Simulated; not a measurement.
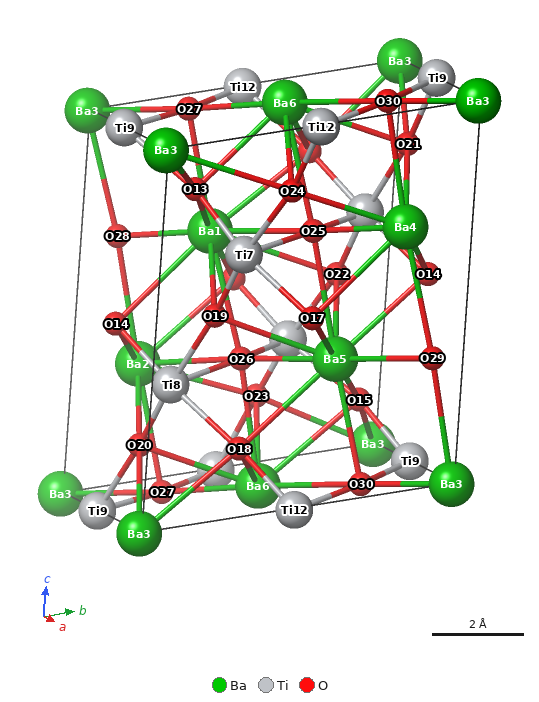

**Figure 1.** The structure as given in the input (ball-and-stick view of the cell of the calculation, seen slightly off an axis; atoms are numbered from 1 in the order of the input).

**Run report: BaTiO$_{3}$, geometry relaxation (part 1 of 3)**

The run: geometry relaxation of BaTiO$_{3}$ (P1, 30 atoms in the cell). Method and program: DFT PBE, scalar-relativistic, plane waves, PAW, no spin polarisation.

The structure derives from a Materials Project entry. It belongs to a series of runs on one base structure; here: the perfect supercell shaken and relaxed. Figures and captions count atoms from 1; the log counts them from 0 in places.

**What the program printed**
```
Engine: dft, aarch64-unknown-linux-gnu
Pseudopotentials: kind: paw
Pseudopotential: Ba, paw, valence charge 10, recommended cutoff 420 eV (normal), Ba.paw
Pseudopotential: Ti, paw, valence charge 12, recommended cutoff 420 eV (normal), Ti.paw
Pseudopotential: O, paw, valence charge 6, recommended cutoff 420 eV (normal), O.paw
Functional definition: PBE
  parameter kappa = 0.804
  parameter beta = 0.06672455060314922
  exchange = pbe_x(kappa = kappa, mu = beta*pi^2/3)
  correlation = pbe_c(beta = beta)
Crystal: 30 atoms, lattice volume = 401.704 Å³
Basis set: ecut = 420 eV, 7865 PW (Γ), exchange–correlation on 96×96×128 points (8 copies of the dense FFT grid, shifted against one another)
Bands: 150, of which v1, the nominal top of the filled ones, is band 120 counted from 1 (119 counted from 0)
Symmetry: 1 space group operations
Space group: P1 (ITA 1), of the structure as read, at distance tolerance 7.4e-5 Å
k-points: 4 of 8 (time reversal used)
Non-local potential: Ba, projectors of the file, l = 0: 3, l = 1: 2, l = 2: 2, l = 3: 2
Non-local potential: Ti, projectors of the file, l = 0: 3, l = 1: 2, l = 2: 3, l = 3: 1
Non-local potential: O, projectors of the file, l = 0: 2, l = 1: 2, l = 2: 1
PAW form: soft (Blöchl's): semilocal exchange-correlation on the pseudo side does not see the compensation charge
PAW one-centre angular grid: Ba, 194 points (default); XC on 64 Gauss nodes
PAW one-centre angular grid: Ti, 590 points (default); XC on 64 Gauss nodes
PAW one-centre angular grid: O, 110 points (default); XC on 64 Gauss nodes
Initial density: superposition of atomic densities (neutral atoms: chi_scale 0, normalization atom), corrected by the library's trained network
Initial wavefunctions: pseudopotential atomic-orbital guess
Functional: x = pbe(κ = 0.804, μ = 0.2195149727645171), c = pbe(β = 0.06672455060314922)
SCF iter   1: F=—  HF=-60956.777225 eV  |F-HF|=—  |Δ(HF+E_count)|=         —  Δρ=1.80e-3  dr2=1.31e-2  ethr=1.77e-3  ⟨swp⟩=6.0  Hψ=2480  notcnv=0  defer=14
preconditioner: auto → Resta (q_TF=auto, 2.504 Å⁻¹)  ε∞=5.7  [insulator: Δε(μ)=2.312 eV  Ē_g=11.846 eV  σ=0.020 eV  W_gap=1.00  n_scr=102 (ndim 8)  ℏωp=25.7 eV  f_vac=0.000  D(μ)=0.00/eV (n_scr^D=0)  ε∞_Penn≈5.7]
SCF iter   2: F=—  HF=-60956.775553 eV  |F-HF|=—  |Δ(HF+E_count)|=   1.67e-3  Δρ=8.14e-4  dr2=2.64e-3  ethr=5.47e-6  ⟨swp⟩=2.0  Hψ=1178  notcnv=0  defer=68
SCF iter   3: F=—  HF=-60956.776561 eV  |F-HF|=—  |Δ(HF+E_count)|=   1.01e-3  Δρ=1.78e-4  dr2=2.34e-4  ethr=1.10e-6  ⟨swp⟩=2.0  Hψ=717  notcnv=0  defer=68
iter 4 did not close the SCF: its close was put off for the readings that it lacked (scf_convergence_deferred on its scf_iter line)
SCF iter   4: F=-60956.776564 eV  HF=-60956.776565 eV  |F-HF|=1.35e-6  |Δ(HF+E_count)|=   4.45e-6  Δρ=4.85e-5  dr2=9.65e-6  ethr=9.76e-8  ⟨swp⟩=2.0  Hψ=727  notcnv=0  defer=68
iter 5 did not close the SCF: its close was put off for the readings that it lacked (scf_convergence_deferred on its scf_iter line)
SCF iter   5: F=-60956.776567 eV  HF=-60956.776568 eV  |F-HF|=2.58e-7  |Δ(HF+E_count)|=   2.24e-6  Δρ=1.51e-5  dr2=7.18e-7  ethr=4.02e-9  ⟨swp⟩=2.0  Hψ=984  notcnv=0  defer=68
SCF iter   6: F=-60956.776568 eV  HF=-60956.776568 eV  |F-HF|=2.52e-9  |Δ(HF+E_count)|=   5.87e-8  Δρ=4.11e-6  dr2=6.37e-8  ethr=2.99e-10  ⟨swp⟩=10.0  Hψ=2786  notcnv=0
SCF 1 converged in 6 iterations: F = -60956.776568 eV  dr2 = 6.37e-8
  greatest PAW one-centre occupation: 0.999 electrons in one spin orbital (limit 2), on the Ti atom at site 10 (counted from 0), in its partial waves of l = 0
relax step   1: F+E_penalty+E_count = -60956.77656767 eV  Δ(F+E_penalty+E_count) = +0.000e0 eV  max|allowed force component| = 2.768e0 eV/Å  Δτ_max = 0.0000 Å  (6 SCF iters, dr2 threshold 2.25e-5 eV, accepted)
Initial density: handed on by an earlier stage of this run
Initial wavefunctions: those handed on with the density
iter 1 solved again at ethr=4.01e-4 eV; its pass at ethr=3.10e-3 eV (dr2=9.64e-1 eV) is discarded
SCF iter   1: F=—  HF=-60957.733805 eV  |F-HF|=—  |Δ(HF+E_count)|=         —  Δρ=1.12e-2  dr2=9.84e-1  ethr=4.01e-4  ⟨swp⟩=1.0  Hψ=2181  notcnv=0  defer=80
preconditioner: auto → Resta (q_TF=auto, 2.504 Å⁻¹)  ε∞=5.7  [insulator: Δε(μ)=2.358 eV  Ē_g=11.894 eV  σ=0.020 eV  W_gap=1.00  n_scr=102 (ndim 8)  ℏωp=25.7 eV  f_vac=0.000  D(μ)=0.00/eV (n_scr^D=0)  ε∞_Penn≈5.7]
SCF iter   2: F=—  HF=-60957.572616 eV  |F-HF|=—  |Δ(HF+E_count)|=   1.61e-1  Δρ=4.97e-3  dr2=2.60e-1  ethr=4.01e-4  ⟨swp⟩=2.2  Hψ=647  notcnv=0  defer=80
SCF iter   3: F=—  HF=-60957.511489 eV  |F-HF|=—  |Δ(HF+E_count)|=   6.11e-2  Δρ=1.07e-3  dr2=9.79e-3  ethr=1.08e-4  ⟨swp⟩=3.2  Hψ=831  notcnv=0  defer=93
SCF iter   4: F=—  HF=-60957.510633 eV  |F-HF|=—  |Δ(HF+E_count)|=   8.56e-4  Δρ=3.75e-4  dr2=6.77e-4  ethr=4.08e-6  ⟨swp⟩=2.5  Hψ=1043  notcnv=0  defer=94
SCF iter   5: F=—  HF=-60957.510760 eV  |F-HF|=—  |Δ(HF+E_count)|=   1.27e-4  Δρ=8.91e-5  dr2=2.84e-5  ethr=2.82e-7  ⟨swp⟩=2.0  Hψ=937  notcnv=0  defer=94
SCF iter   6: F=-60957.510777 eV  HF=-60957.510778 eV  |F-HF|=1.84e-6  |Δ(HF+E_count)|=   1.79e-5  Δρ=4.31e-5  dr2=5.60e-6  ethr=1.18e-8  ⟨swp⟩=11.5  Hψ=2606  notcnv=0
SCF 2 converged in 6 iterations: F = -60957.510777 eV  dr2 = 5.60e-6
  greatest PAW one-centre occupation: 0.999 electrons in one spin orbital (limit 2), on the Ti atom at site 8 (counted from 0), in its partial waves of l = 0
relax step   2: F+E_penalty+E_count = -60957.51077651 eV  Δ(F+E_penalty+E_count) = -7.342e-1 eV  max|allowed force component| = 7.877e-1 eV/Å  Δτ_max = 0.1950 Å  (6 SCF iters, dr2 threshold 1.00e-4 eV, accepted)
SCF iter   1: F=—  HF=-60957.907882 eV  |F-HF|=—  |Δ(HF+E_count)|=         —  Δρ=9.15e-3  dr2=5.44e-1  ethr=1.98e-3  ⟨swp⟩=4.0  Hψ=1182  notcnv=0  defer=58
preconditioner: auto → Resta (q_TF=auto, 2.504 Å⁻¹)  ε∞=5.6  [insulator: Δε(μ)=2.593 eV  Ē_g=11.966 eV  σ=0.020 eV  W_gap=1.00  n_scr=102 (ndim 8)  ℏωp=25.7 eV  f_vac=0.000  D(μ)=0.00/eV (n_scr^D=0)  ε∞_Penn≈5.6]
SCF iter   2: F=—  HF=-60957.821720 eV  |F-HF|=—  |Δ(HF+E_count)|=   8.62e-2  Δρ=4.60e-3  dr2=1.64e-1  ethr=2.27e-4  ⟨swp⟩=2.0  Hψ=715  notcnv=0  defer=97
SCF iter   3: F=—  HF=-60957.784195 eV  |F-HF|=—  |Δ(HF+E_count)|=   3.75e-2  Δρ=7.76e-4  dr2=4.47e-3  ethr=6.82e-5  ⟨swp⟩=3.8  Hψ=835  notcnv=0  defer=97
SCF iter   4: F=—  HF=-60957.784423 eV  |F-HF|=—  |Δ(HF+E_count)|=   2.28e-4  Δρ=2.94e-4  dr2=4.16e-4  ethr=1.86e-6  ⟨swp⟩=2.5  Hψ=908  notcnv=0  defer=97
iter 5 did not close the SCF: its close was put off for the readings that it lacked (scf_convergence_deferred on its scf_iter line)
SCF iter   5: F=-60957.784471 eV  HF=-60957.784474 eV  |F-HF|=2.34e-6  |Δ(HF+E_count)|=   5.09e-5  Δρ=6.86e-5  dr2=1.93e-5  ethr=1.73e-7  ⟨swp⟩=2.0  Hψ=936  notcnv=0  defer=97
SCF iter   6: F=-60957.784480 eV  HF=-60957.784480 eV  |F-HF|=2.79e-7  |Δ(HF+E_count)|=   6.68e-6  Δρ=2.82e-5  dr2=2.37e-6  ethr=8.05e-9  ⟨swp⟩=12.0  Hψ=2960  notcnv=0
SCF 3 converged in 6 iterations: F = -60957.784480 eV  dr2 = 2.37e-6
  greatest PAW one-centre occupation: 0.999 electrons in one spin orbital (limit 2), on the Ti atom at site 6 (counted from 0), in its partial waves of l = 0
relax step   3: F+E_penalty+E_count = -60957.78448010 eV  Δ(F+E_penalty+E_count) = -2.737e-1 eV  max|allowed force component| = 1.522e-1 eV/Å  Δτ_max = 0.1160 Å  (6 SCF iters, dr2 threshold 3.88e-5 eV, accepted)
SCF iter   1: F=—  HF=-60957.794006 eV  |F-HF|=—  |Δ(HF+E_count)|=         —  Δρ=1.85e-3  dr2=1.30e-2  ethr=8.50e-5  ⟨swp⟩=2.8  Hψ=1102  notcnv=0  defer=94
preconditioner: auto → Resta (q_TF=auto, 2.504 Å⁻¹)  ε∞=5.6  [insulator: Δε(μ)=2.623 eV  Ē_g=12.000 eV  σ=0.020 eV  W_gap=1.00  n_scr=102 (ndim 8)  ℏωp=25.7 eV  f_vac=0.000  D(μ)=0.00/eV (n_scr^D=0)  ε∞_Penn≈5.6]
SCF iter   2: F=—  HF=-60957.791385 eV  |F-HF|=—  |Δ(HF+E_count)|=   2.62e-3  Δρ=9.69e-4  dr2=3.96e-3  ethr=5.41e-6  ⟨swp⟩=2.0  Hψ=714  notcnv=0  defer=94
SCF iter   3: F=—  HF=-60957.790363 eV  |F-HF|=—  |Δ(HF+E_count)|=   1.02e-3  Δρ=1.26e-4  dr2=6.66e-5  ethr=1.65e-6  ⟨swp⟩=2.0  Hψ=810  notcnv=0  defer=94
SCF iter   4: F=—  HF=-60957.791129 eV  |F-HF|=—  |Δ(HF+E_count)|=   7.66e-4  Δρ=4.56e-5  dr2=7.88e-6  ethr=2.77e-8  ⟨swp⟩=2.0  Hψ=903  notcnv=0  defer=94
iter 5 did not close the SCF: its close was put off for the readings that it lacked (scf_convergence_deferred on its scf_iter line)
SCF iter   5: F=-60957.791130 eV  HF=-60957.791130 eV  |F-HF|=4.00e-8  |Δ(HF+E_count)|=   8.32e-7  Δρ=1.19e-5  dr2=5.59e-7  ethr=3.28e-9  ⟨swp⟩=2.0  Hψ=986  notcnv=0  defer=94
SCF iter   6: F=-60957.791130 eV  HF=-60957.791130 eV  |F-HF|=9.44e-9  |Δ(HF+E_count)|=   1.48e-7  Δρ=3.68e-6  dr2=4.65e-8  ethr=2.33e-10  ⟨swp⟩=10.0  Hψ=2429  notcnv=0
SCF 4 converged in 6 iterations: F = -60957.791130 eV  dr2 = 4.65e-8
relax step   4: F+E_penalty+E_count = -60957.79112998 eV  Δ(F+E_penalty+E_count) = -6.650e-3 eV  max|allowed force component| = 1.099e-2 eV/Å  Δτ_max = 0.0182 Å  (6 SCF iters, dr2 threshold 1.45e-6 eV, accepted)
iter 1 solved again at ethr=2.18e-11 eV; its pass at ethr=3.10e-3 eV (dr2=5.24e-8 eV) is discarded
SCF iter   1: F=—  HF=-60957.790904 eV  |F-HF|=—  |Δ(HF+E_count)|=         —  Δρ=4.27e-6  dr2=5.27e-8  ethr=2.18e-11  ⟨swp⟩=2.0  Hψ=1654  notcnv=0
preconditioner: auto → Resta (q_TF=auto, 2.504 Å⁻¹)  ε∞=5.6  [insulator: Δε(μ)=2.609 eV  Ē_g=11.986 eV  σ=0.020 eV  W_gap=1.00  n_scr=102 (ndim 8)  ℏωp=25.7 eV  f_vac=0.000  D(μ)=0.00/eV (n_scr^D=0)  ε∞_Penn≈5.6]
SCF iter   2: F=—  HF=-60957.791130 eV  |F-HF|=—  |Δ(HF+E_count)|=   2.26e-4  Δρ=1.89e-6  dr2=1.33e-8  ethr=2.18e-11  ⟨swp⟩=2.0  Hψ=2084  notcnv=0
iter 3 did not close the SCF: its close was put off for the readings that it lacked (scf_convergence_deferred on its scf_iter line)
SCF iter   3: F=-60957.791130 eV  HF=-60957.791130 eV  |F-HF|=1.86e-9  |Δ(HF+E_count)|=   9.79e-9  Δρ=8.41e-7  dr2=3.58e-9  ethr=5.54e-12  ⟨swp⟩=2.0  Hψ=758  notcnv=0
iter 4 did not close the SCF: its close was put off for the readings that it lacked (scf_convergence_deferred on its scf_iter line)
SCF iter   4: F=-60957.791130 eV  HF=-60957.791130 eV  |F-HF|=5.82e-11  |Δ(HF+E_count)|=   2.69e-9  Δρ=2.68e-7  dr2=3.10e-10  ethr=1.49e-12  ⟨swp⟩=2.0  Hψ=794  notcnv=0
iter 5 did not close the SCF: its close was put off for the readings that it lacked (scf_convergence_deferred on its scf_iter line)
SCF iter   5: F=-60957.791130 eV  HF=-60957.791130 eV  |F-HF|=5.09e-11  |Δ(HF+E_count)|=  7.28e-12  Δρ=9.96e-8  dr2=1.97e-11  ethr=1.00e-12  ⟨swp⟩=1.0  Hψ=506  notcnv=0
iter 6 did not close the SCF: its close was put off for the readings that it lacked (scf_convergence_deferred on its scf_iter line)
SCF iter   6: F=-60957.791130 eV  HF=-60957.791130 eV  |F-HF|=2.91e-11  |Δ(HF+E_count)|=  3.64e-11  Δρ=3.83e-8  dr2=2.54e-12  ethr=1.00e-12  ⟨swp⟩=1.0  Hψ=506  notcnv=0
SCF iter   7: F=-60957.791130 eV  HF=-60957.791130 eV  |F-HF|=7.28e-12  |Δ(HF+E_count)|=  2.18e-11  Δρ=1.27e-8  dr2=3.75e-13  ethr=1.00e-12  ⟨swp⟩=1.0  Hψ=1122  notcnv=0
SCF 5 converged in 7 iterations: F = -60957.791130 eV  dr2 = 3.75e-13
relax step   5: F+E_penalty+E_count = -60957.79113001 eV  Δ(F+E_penalty+E_count) = -2.231e-8 eV  max|allowed force component| = 1.098e-2 eV/Å  Δτ_max = 0.0000 Å  (7 SCF iters, accepted)
```

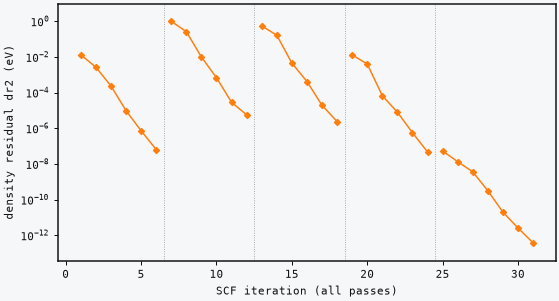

**Figure 2.** Convergence of the self-consistent field: density residual dr2 against the SCF iteration. The dotted lines part the SCF passes of the relaxation: geometry steps, rejected trials and re-solves on a re-selected basis. The 5 passes take 6 to 7 iterations each, 31 in all.

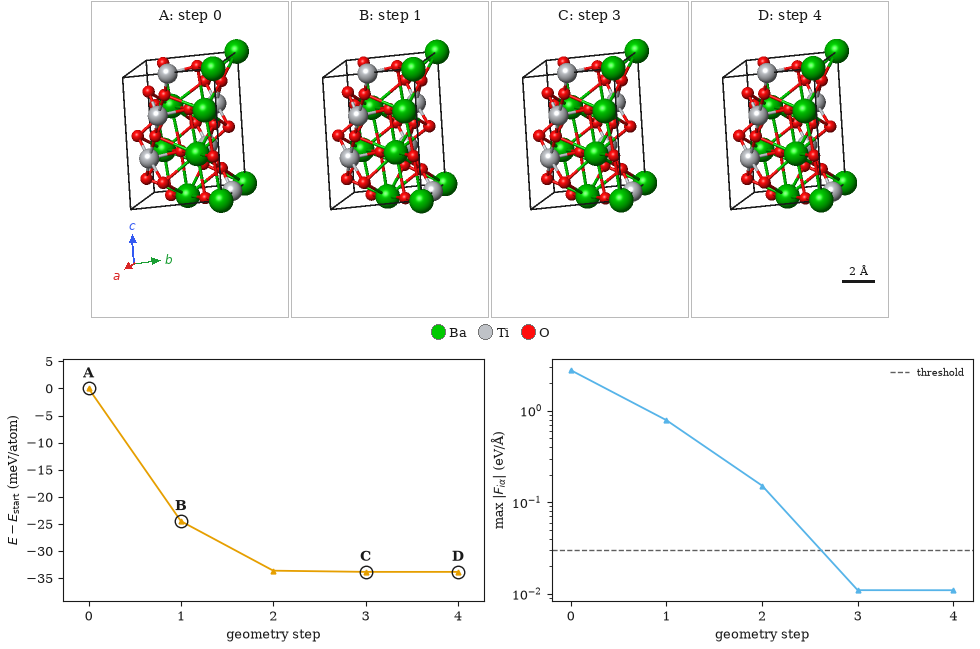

**Figure 3.** Frames of the relaxation (ball-and-stick view of the cell of the calculation, seen slightly off an axis) above the curves, on which the letters mark them (the first geometry is step 0 here and step 1 in the log).

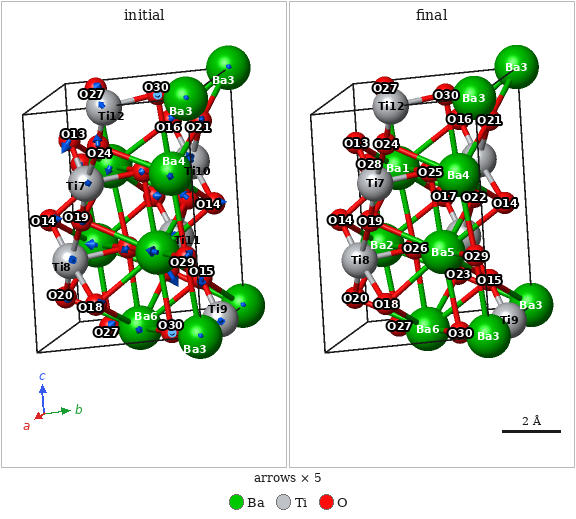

**Figure 4.** Before (left) and after (right) the relaxation, at one scale (ball-and-stick view of the cell of the calculation, seen slightly off an axis). The blue arrows give the displacements, magnified 5 times. The energy falls by 33.8 meV per atom in 4 geometry steps. The largest force component goes from 2.8 to 0.011 eV/Å. The atom that moves furthest is O23 (0.14 Å). By element the largest moves are O 0.14 Å, Ba 0.10 Å, Ti 0.10 Å. The cell stays as it was. Among the contacts that change: Ba2–O23 2.745 → 2.921 Å, Ba5–O14 2.771 → 2.924 Å, Ti10–O14 2.121 → 2.269 Å, Ba2–O18 2.665 → 2.812 Å. Among the angles that change: Ba2–O23–Ti11 96.1° → 89.5°, O15–Ti11–O23 95.6° → 89.6°, Ba3–O23–Ti12 84.3° → 90.2°. The space group (tolerance 0.01 Å) goes from P1 (No. 1) to Cm (No. 8). (Atoms are counted from 1 in the order of the input.)

```
SCF converged after 7 iterations
Free energy (F): -60957.791130 eV
Harris-Foulkes:  -60957.791130 eV  (|F-HF|=7.28e-12)
Internal energy: -60957.791130 eV  (E = F + TS)
E sigma→0 (E₀):  -60957.791130 eV
Fermi energy:    10.977465 eV
--- Per-component energies (eV) ---
  E_band       = -978.305861
  E_kinetic    = 5812.190716
  E_local      = -13108.827535  (includes V_loc(G=0)·N_el)
  E_nonlocal   = 1223.392474
  E_hartree    = 5111.387629
  E_xc         = -2945.113410
  E_vxc        = -3271.545417  (∫ρ·V_xc dr)
  E_paw        = -40468.464233  (= ΣΔE_a)
  E_vpaw       = -1856.335870  (= ΣTr[D̂ρ^β])
  E_aug_tail   = 0.044501  (compensation charges beyond the density's cutoff)
  E_ewald      = -16582.401272
  E_smearing   = -0.000000  (= −TS)
  E_closure    = 0.000000  (closes the sum)
  Σ components = -60957.791130   (vs F -60957.791130, Δ=0.00e0)
```

Time and hardware: the PBE relaxation behind this (30 atoms in its input) needed 32 s of wall time on 8 threads of Arm Neoverse V1, with a peak memory of 1.4 GiB. Launch command: `dft run input.yaml --threads 8 --pin off --max-ram 16384MiB --backend cpu --events-out ev --progress --plain --runs-dir out`. The host was shared, so the time is rough. The program was a development build.
